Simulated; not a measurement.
**Geometry relaxation, with input and output: La3Ga9Pd7 (part 1 of 3)**

System: La3Ga9Pd7 (defect cell, 19 atoms in the cell).
Method: DFT PBEsol, scalar-relativistic, plane waves, PAW, no spin polarisation.

The structure derives from an entry of the Crystallography Open Database. It belongs to a series of runs on one base structure; here: Pd_i, charge +0, atoms relaxed at the host's cell. Figures and captions count atoms from 1; the log counts them from 0 in places.

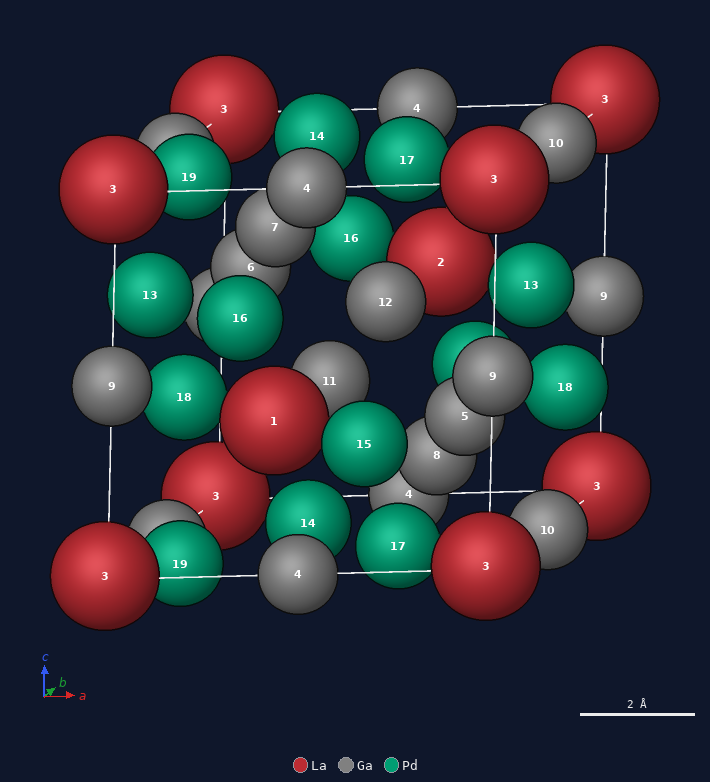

Figure 1. The structure as given in the input (spheres-only view of the cell of the calculation, seen slightly off an axis; atoms are numbered from 1 in the order of the input). An atom can appear more than once, as a periodic image.

**The input**
```yaml
crystal:
  lattice:
    - [5.392736644, 0.0, 4.2666310411]
    - [-2.696368322, 4.6702469297, 4.2666310411]
    - [-2.696368322, -4.6702469297, 4.2666310411]
  atoms:
    - { symbol: La, position: [0.3333333333, 0.3333333333, 0.3333333333] }
    - { symbol: La, position: [0.6666666667, 0.6666666667, 0.6666666667] }
    - { symbol: La, position: [-0.0066654057, -0.0024530024, 0.0094658454] }
    - { symbol: Ga, position: [0.5, 0.0, 0.0] }
    - { symbol: Ga, position: [0.8333333333, 0.3333333333, 0.3333333333] }
    - { symbol: Ga, position: [0.1666666667, 0.6666666667, 0.6666666667] }
    - { symbol: Ga, position: [0.3243181243, 0.3354901337, 0.8343885798] }
    - { symbol: Ga, position: [0.6666666667, 0.6666666667, 0.1666666667] }
    - { symbol: Ga, position: [0.0, 0.0, 0.5] }
    - { symbol: Ga, position: [0.0104179988, 0.4985956053, 0.9992522992] }
    - { symbol: Ga, position: [0.3333333333, 0.8333333333, 0.3333333333] }
    - { symbol: Ga, position: [0.6666666667, 0.1666666667, 0.6666666667] }
    - { symbol: Pd, position: [0.0, 0.3333333333, 0.6666666667] }
    - { symbol: Pd, position: [0.3333333333, 0.6666666667, 0.0] }
    - { symbol: Pd, position: [0.6666666667, 0.0, 0.3333333333] }
    - { symbol: Pd, position: [0.3333333333, 0.0, 0.6666666667] }
    - { symbol: Pd, position: [0.6666666667, 0.3333333333, 0.0] }
    - { symbol: Pd, position: [0.0, 0.6666666667, 0.3333333333] }
    - { symbol: Pd, position: [0.1200306781, 0.245282843, 0.9870339199] }
basis:
  ecutwfc: 420
  xc_grid: 2
kpoints:
  mp_grid: { grid: [3, 3, 3], shift: [0.0, 0.0, 0.0] }
hamiltonian:
  xc: pbesol
scf:
  occupations: { method: gaussian, width: 0.05 }
output:
  forces: true
  stress: false
  eigenvalues: true
relax:
  adjacent_minimum: "off"
  f_tol: 0.03
  max_steps: 40
```

Command:
```bash
dft run input.yaml --threads 8 --pin off --max-ram 14336MiB --backend cpu --events-out ev --progress --plain --runs-dir out
```

**What the program printed**
```
Engine: dft, aarch64-unknown-linux-gnu
Pseudopotentials: kind: paw
Pseudopotential: La, paw, valence charge 11, recommended cutoff 420 eV (normal), La.paw
Pseudopotential: Ga, paw, valence charge 13, recommended cutoff 420 eV (normal), Ga.paw
Pseudopotential: Pd, paw, valence charge 18, recommended cutoff 420 eV (normal), Pd.paw
Functional definition: PBEsol
  exchange = pbesol_x
  correlation = pbesol_c
Crystal: 19 atoms, lattice volume = 322.371 Å³
Basis set: ecut = 420 eV, 6351 PW (Γ), exchange–correlation on 96×96×96 points (8 copies of the dense FFT grid, shifted against one another)
Bands: 166, of which v1, the nominal top of the filled ones, is band 138 counted from 1 (137 counted from 0)
Symmetry: 1 space group operations
Space group: P1 (ITA 1), of the structure as read, at distance tolerance 6.9e-5 Å
k-points: 14 of 27 (time reversal used)
Non-local potential: La, projectors of the file, l = 0: 3, l = 1: 2, l = 2: 2, l = 3: 3
Non-local potential: Ga, projectors of the file, l = 0: 2, l = 1: 2, l = 2: 3, l = 3: 1
Non-local potential: Pd, projectors of the file, l = 0: 2, l = 1: 2, l = 2: 2, l = 3: 1
PAW form: soft (Blöchl's): semilocal exchange-correlation on the pseudo side does not see the compensation charge
PAW frozen core: La, regenerated for the run's functional, and the local potential with it (the file was generated under x = pbe(κ = 0.804, μ = 0.2195149727645171), c = pbe(β = 0.06672455060314922))
PAW frozen core: Ga, regenerated for the run's functional, and the local potential with it (the file was generated under x = pbe(κ = 0.804, μ = 0.2195149727645171), c = pbe(β = 0.06672455060314922))
PAW frozen core: Pd, regenerated for the run's functional, and the local potential with it (the file was generated under x = pbe(κ = 0.804, μ = 0.2195149727645171), c = pbe(β = 0.06672455060314922))
PAW one-centre angular grid: La, 590 points (default); XC on 64 Gauss nodes
PAW one-centre angular grid: Ga, 590 points (default); XC on 64 Gauss nodes
PAW one-centre angular grid: Pd, 590 points (default); XC on 64 Gauss nodes
Initial density: superposition of atomic densities (neutral atoms: chi_scale 0, normalization atom), corrected by the library's trained network
Initial wavefunctions: pseudopotential atomic-orbital guess
Functional: x = pbesol(κ = 0.804, μ = 0.12345679012345678), c = pbesol(β = 0.046)
SCF iter   1: F=—  HF=-100520.437178 eV  |F-HF|=—  |Δ(HF+E_count)|=         —  Δρ=1.24e-2  dr2=7.86e-1  ethr=1.77e-3  ⟨swp⟩=4.9  Hψ=9171  notcnv=0  defer=37
preconditioner: auto → Kerker (q_TF=auto, 2.659 Å⁻¹)  [metal: Δε(μ)=0.006 eV  Ē_g=11.917 eV  σ=0.050 eV  W_gap=0.07  n_scr=92 (ndim 8)  ℏωp=30.3 eV  f_vac=0.000  D(μ)=8.31/eV (n_scr^D=62)]
SCF iter   2: F=—  HF=-100520.329721 eV  |F-HF|=—  |Δ(HF+E_count)|=   1.07e-1  Δρ=5.64e-3  dr2=1.88e-1  ethr=2.85e-4  ⟨swp⟩=2.4  Hψ=3734  notcnv=0  defer=307
SCF iter   3: F=—  HF=-100520.302243 eV  |F-HF|=—  |Δ(HF+E_count)|=   2.75e-2  Δρ=2.80e-3  dr2=6.77e-2  ethr=6.80e-5  ⟨swp⟩=2.0  Hψ=2456  notcnv=0  defer=308
SCF iter   4: F=—  HF=-100520.290161 eV  |F-HF|=—  |Δ(HF+E_count)|=   1.21e-2  Δρ=8.62e-4  dr2=4.29e-3  ethr=2.45e-5  ⟨swp⟩=2.0  Hψ=3594  notcnv=0  defer=308
SCF iter   5: F=—  HF=-100520.289321 eV  |F-HF|=—  |Δ(HF+E_count)|=   8.40e-4  Δρ=4.71e-4  dr2=1.19e-3  ethr=1.55e-6  ⟨swp⟩=2.0  Hψ=4163  notcnv=0  defer=308
SCF iter   6: F=—  HF=-100520.289137 eV  |F-HF|=—  |Δ(HF+E_count)|=   1.84e-4  Δρ=1.74e-4  dr2=1.27e-4  ethr=4.30e-7  ⟨swp⟩=2.0  Hψ=3831  notcnv=0  defer=308
SCF iter   7: F=—  HF=-100520.289120 eV  |F-HF|=—  |Δ(HF+E_count)|=   1.64e-5  Δρ=8.30e-5  dr2=3.56e-5  ethr=4.59e-8  ⟨swp⟩=2.0  Hψ=3888  notcnv=0  defer=308
SCF iter   8: F=-100520.289113 eV  HF=-100520.289114 eV  |F-HF|=1.69e-6  |Δ(HF+E_count)|=   5.92e-6  Δρ=2.23e-5  dr2=2.76e-6  ethr=8.15e-9  ⟨swp⟩=11.4  Hψ=11813  notcnv=0
SCF 1 converged in 8 iterations: F = -100520.289113 eV  dr2 = 2.76e-6
  greatest PAW one-centre occupation: 1.002 electrons in one spin orbital (limit 2), on the Pd atom at site 18 (counted from 0), in its partial waves of l = 1
relax step   1: F+E_penalty+E_count = -100520.28911265 eV  Δ(F+E_penalty+E_count) = +0.000e0 eV  max|allowed force component| = 1.655e1 eV/Å  Δτ_max = 0.0000 Å  (8 SCF iters, dr2 threshold 2.25e-5 eV, accepted)
Initial density: handed on by an earlier stage of this run
Initial wavefunctions: those handed on with the density
iter 1 solved again at ethr=5.20e-4 eV; its pass at ethr=3.10e-3 eV (dr2=1.44e0 eV) is discarded
SCF iter   1: F=—  HF=-100528.568214 eV  |F-HF|=—  |Δ(HF+E_count)|=         —  Δρ=1.52e-2  dr2=1.44e0  ethr=5.20e-4  ⟨swp⟩=1.1  Hψ=9035  notcnv=0  defer=248
preconditioner: auto → Kerker (q_TF=auto, 2.659 Å⁻¹)  [metal: Δε(μ)=0.002 eV  Ē_g=11.816 eV  σ=0.050 eV  W_gap=0.02  n_scr=92 (ndim 8)  ℏωp=30.3 eV  f_vac=0.000  D(μ)=7.13/eV (n_scr^D=44)]
SCF iter   2: F=—  HF=-100528.374166 eV  |F-HF|=—  |Δ(HF+E_count)|=   1.94e-1  Δρ=6.79e-3  dr2=3.58e-1  ethr=5.20e-4  ⟨swp⟩=2.0  Hψ=3934  notcnv=0  defer=248
SCF iter   3: F=—  HF=-100528.310283 eV  |F-HF|=—  |Δ(HF+E_count)|=   6.39e-2  Δρ=2.81e-3  dr2=1.05e-1  ethr=1.30e-4  ⟨swp⟩=2.0  Hψ=4690  notcnv=0  defer=308
SCF iter   4: F=—  HF=-100528.291518 eV  |F-HF|=—  |Δ(HF+E_count)|=   1.88e-2  Δρ=1.05e-3  dr2=6.33e-3  ethr=3.79e-5  ⟨swp⟩=2.0  Hψ=3598  notcnv=0  defer=308
SCF iter   5: F=—  HF=-100528.290520 eV  |F-HF|=—  |Δ(HF+E_count)|=   9.98e-4  Δρ=7.86e-4  dr2=2.81e-3  ethr=2.29e-6  ⟨swp⟩=2.0  Hψ=3993  notcnv=0  defer=308
SCF iter   6: F=—  HF=-100528.290051 eV  |F-HF|=—  |Δ(HF+E_count)|=   4.69e-4  Δρ=1.95e-4  dr2=1.61e-4  ethr=1.02e-6  ⟨swp⟩=2.0  Hψ=3856  notcnv=0  defer=308
SCF iter   7: F=-100528.290008 eV  HF=-100528.290038 eV  |F-HF|=2.90e-5  |Δ(HF+E_count)|=   1.37e-5  Δρ=8.18e-5  dr2=3.43e-5  ethr=3.62e-8  ⟨swp⟩=10.3  Hψ=11733  notcnv=0
SCF 2 converged in 7 iterations: F = -100528.290008 eV  dr2 = 3.43e-5
[... from here on the iterations of each SCF are left out, up to the last one ...]
relax step   2: F+E_penalty+E_count = -100528.29000846 eV  Δ(F+E_penalty+E_count) = -8.001e0 eV  max|allowed force component| = 7.145e0 eV/Å  Δτ_max = 0.1950 Å  (7 SCF iters, dr2 threshold 1.00e-4 eV, accepted)
preconditioner: auto → Kerker (q_TF=auto, 2.659 Å⁻¹)  [metal: Δε(μ)=0.011 eV  Ē_g=11.710 eV  σ=0.050 eV  W_gap=0.12  n_scr=92 (ndim 8)  ℏωp=30.3 eV  f_vac=0.000  D(μ)=7.54/eV (n_scr^D=44)]
SCF 3 converged in 7 iterations: F = -100531.539195 eV  dr2 = 4.54e-5
relax step   3: F+E_penalty+E_count = -100531.53919528 eV  Δ(F+E_penalty+E_count) = -3.249e0 eV  max|allowed force component| = 2.757e0 eV/Å  Δτ_max = 0.1940 Å  (7 SCF iters, dr2 threshold 1.00e-4 eV, accepted)
preconditioner: auto → Resta (q_TF=auto, 2.659 Å⁻¹)  ε∞=7.7  [insulator: Δε(μ)=0.065 eV  Ē_g=11.685 eV  σ=0.050 eV  W_gap=0.58  n_scr=92 (ndim 8)  ℏωp=30.3 eV  f_vac=0.000  D(μ)=8.14/eV (n_scr^D=62)  ε∞_Penn≈7.7]
preconditioner: auto → Kerker (q_TF=auto, 2.659 Å⁻¹)  [metal: Δε(μ)=0.045 eV  Ē_g=11.676 eV  σ=0.050 eV  W_gap=0.44  n_scr=92 (ndim 8)  ℏωp=30.3 eV  f_vac=0.000  D(μ)=8.10/eV (n_scr^D=62)]
SCF 4 converged in 7 iterations: F = -100532.402387 eV  dr2 = 6.34e-6
relax step   4: F+E_penalty+E_count = -100532.40238675 eV  Δ(F+E_penalty+E_count) = -8.632e-1 eV  max|allowed force component| = 1.190e0 eV/Å  Δτ_max = 0.1946 Å  (7 SCF iters, dr2 threshold 1.00e-4 eV, accepted)
preconditioner: auto → Kerker (q_TF=auto, 2.659 Å⁻¹)  [metal: Δε(μ)=0.011 eV  Ē_g=11.679 eV  σ=0.050 eV  W_gap=0.12  n_scr=92 (ndim 8)  ℏωp=30.3 eV  f_vac=0.000  D(μ)=9.48/eV (n_scr^D=74)]
SCF 5 converged in 7 iterations: F = -100532.710055 eV  dr2 = 1.58e-5
relax step   5: F+E_penalty+E_count = -100532.71005525 eV  Δ(F+E_penalty+E_count) = -3.077e-1 eV  max|allowed force component| = 4.853e-1 eV/Å  Δτ_max = 0.1946 Å  (7 SCF iters, dr2 threshold 1.00e-4 eV, accepted)
preconditioner: auto → Kerker (q_TF=auto, 2.659 Å⁻¹)  [metal: Δε(μ)=0.047 eV  Ē_g=11.685 eV  σ=0.050 eV  W_gap=0.44  n_scr=92 (ndim 8)  ℏωp=30.3 eV  f_vac=0.000  D(μ)=8.94/eV (n_scr^D=62)]
SCF 6 converged in 7 iterations: F = -100532.825941 eV  dr2 = 1.66e-5
relax step   6: F+E_penalty+E_count = -100532.82594092 eV  Δ(F+E_penalty+E_count) = -1.159e-1 eV  max|allowed force component| = 2.266e-1 eV/Å  Δτ_max = 0.2000 Å  (7 SCF iters, dr2 threshold 3.92e-5 eV, accepted)
preconditioner: auto → Resta (q_TF=auto, 2.659 Å⁻¹)  ε∞=7.7  [insulator: Δε(μ)=0.061 eV  Ē_g=11.675 eV  σ=0.050 eV  W_gap=0.56  n_scr=92 (ndim 8)  ℏωp=30.3 eV  f_vac=0.000  D(μ)=8.07/eV (n_scr^D=62)  ε∞_Penn≈7.7]
SCF 7 converged in 7 iterations: F = -100532.892810 eV  dr2 = 6.99e-7
relax step   7: F+E_penalty+E_count = -100532.89280979 eV  Δ(F+E_penalty+E_count) = -6.687e-2 eV  max|allowed force component| = 1.396e-1 eV/Å  Δτ_max = 0.2000 Å  (7 SCF iters, dr2 threshold 8.54e-6 eV, accepted)
preconditioner: auto → Resta (q_TF=auto, 2.659 Å⁻¹)  ε∞=7.7  [insulator: Δε(μ)=0.058 eV  Ē_g=11.646 eV  σ=0.050 eV  W_gap=0.52  n_scr=92 (ndim 8)  ℏωp=30.3 eV  f_vac=0.000  D(μ)=7.75/eV (n_scr^D=44)  ε∞_Penn≈7.7]
SCF 8 converged in 7 iterations: F = -100532.905046 eV  dr2 = 7.98e-7
relax step   8: F+E_penalty+E_count = -100532.90504607 eV  Δ(F+E_penalty+E_count) = -1.224e-2 eV  max|allowed force component| = 2.651e-1 eV/Å  Δτ_max = 0.1563 Å  (7 SCF iters, dr2 threshold 4.25e-6 eV, accepted)
preconditioner: auto → Resta (q_TF=auto, 2.659 Å⁻¹)  ε∞=7.7  [insulator: Δε(μ)=0.060 eV  Ē_g=11.647 eV  σ=0.050 eV  W_gap=0.52  n_scr=92 (ndim 8)  ℏωp=30.3 eV  f_vac=0.000  D(μ)=7.63/eV (n_scr^D=44)  ε∞_Penn≈7.7]
SCF 9 converged in 6 iterations: F = -100532.919842 eV  dr2 = 2.53e-6
relax step   9: F+E_penalty+E_count = -100532.91984183 eV  Δ(F+E_penalty+E_count) = -1.480e-2 eV  max|allowed force component| = 6.214e-2 eV/Å  Δτ_max = 0.1072 Å  (6 SCF iters, dr2 threshold 2.67e-5 eV, accepted)
SCF iter   1: F=—  HF=-100532.930741 eV  |F-HF|=—  |Δ(HF+E_count)|=         —  Δρ=2.70e-3  dr2=3.27e-2  ethr=1.29e-4  ⟨swp⟩=2.7  Hψ=3689  notcnv=0  defer=303
preconditioner: auto → Resta (q_TF=auto, 2.659 Å⁻¹)  ε∞=7.8  [insulator: Δε(μ)=0.059 eV  Ē_g=11.642 eV  σ=0.050 eV  W_gap=0.51  n_scr=92 (ndim 8)  ℏωp=30.3 eV  f_vac=0.000  D(μ)=8.03/eV (n_scr^D=62)  ε∞_Penn≈7.8]
SCF iter   2: F=—  HF=-100532.923232 eV  |F-HF|=—  |Δ(HF+E_count)|=   7.51e-3  Δρ=1.40e-3  dr2=7.20e-3  ethr=1.18e-5  ⟨swp⟩=2.0  Hψ=3200  notcnv=0  defer=303
SCF iter   3: F=—  HF=-100532.921147 eV  |F-HF|=—  |Δ(HF+E_count)|=   2.09e-3  Δρ=2.03e-4  dr2=7.63e-5  ethr=2.61e-6  ⟨swp⟩=2.0  Hψ=3856  notcnv=0  defer=303
SCF iter   4: F=—  HF=-100532.921022 eV  |F-HF|=—  |Δ(HF+E_count)|=   1.25e-4  Δρ=7.74e-5  dr2=1.81e-5  ethr=2.76e-8  ⟨swp⟩=2.0  Hψ=3955  notcnv=0  defer=303
SCF iter   5: F=—  HF=-100532.921015 eV  |F-HF|=—  |Δ(HF+E_count)|=   7.33e-6  Δρ=2.04e-5  dr2=1.24e-6  ethr=6.54e-9  ⟨swp⟩=2.0  Hψ=3953  notcnv=0  defer=303
SCF iter   6: F=—  HF=-100532.921014 eV  |F-HF|=—  |Δ(HF+E_count)|=   3.67e-7  Δρ=9.15e-6  dr2=2.58e-7  ethr=3.62e-11  ⟨swp⟩=10.4  Hψ=12043  notcnv=0
SCF iter   7: F=-100532.921014 eV  HF=-100532.921014 eV  |F-HF|=8.77e-9  |Δ(HF+E_count)|=   7.70e-8  Δρ=2.18e-6  dr2=2.07e-8  ethr=3.62e-11  ⟨swp⟩=4.4  Hψ=8260  notcnv=0
SCF 10 converged in 7 iterations: F = -100532.921014 eV  dr2 = 2.07e-8
relax step  10: F+E_penalty+E_count = -100532.92101416 eV  Δ(F+E_penalty+E_count) = -1.172e-3 eV  max|allowed force component| = 8.860e-3 eV/Å  Δτ_max = 0.0362 Å  (7 SCF iters, accepted)
```

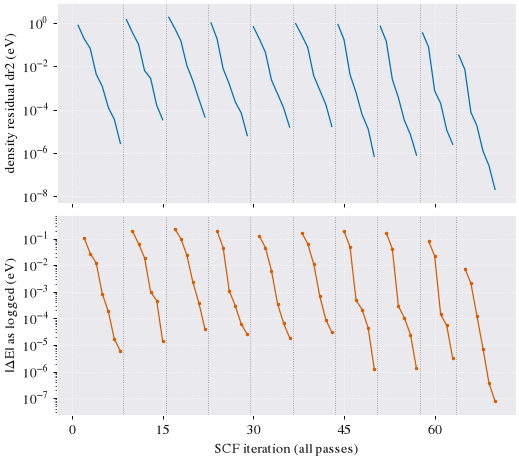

Figure 2. Convergence of the self-consistent field: density residual dr2 and size of the energy change against the SCF iteration. The dotted lines part the SCF passes of the relaxation: geometry steps, rejected trials and re-solves on a re-selected basis. The 10 passes take 6 to 8 iterations each, 70 in all.

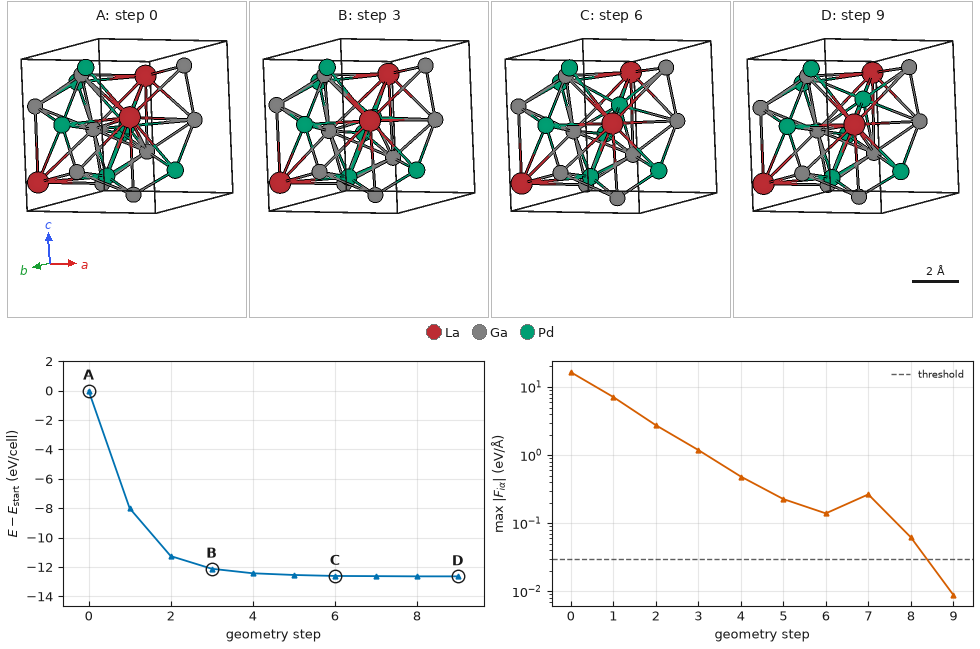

Figure 3. Frames of the relaxation (ball-and-stick view of the cell of the calculation (origin shifted), seen at an oblique angle) above the curves, on which the letters mark them (the first geometry is step 0 here and step 1 in the log).

The PBEsol relaxation behind this (19 atoms in its input) took 3 min (wall time) on 8 threads of Arm Neoverse V2, with a peak memory of 2.4 GiB. The machine was shared with other jobs. The program was a development build.
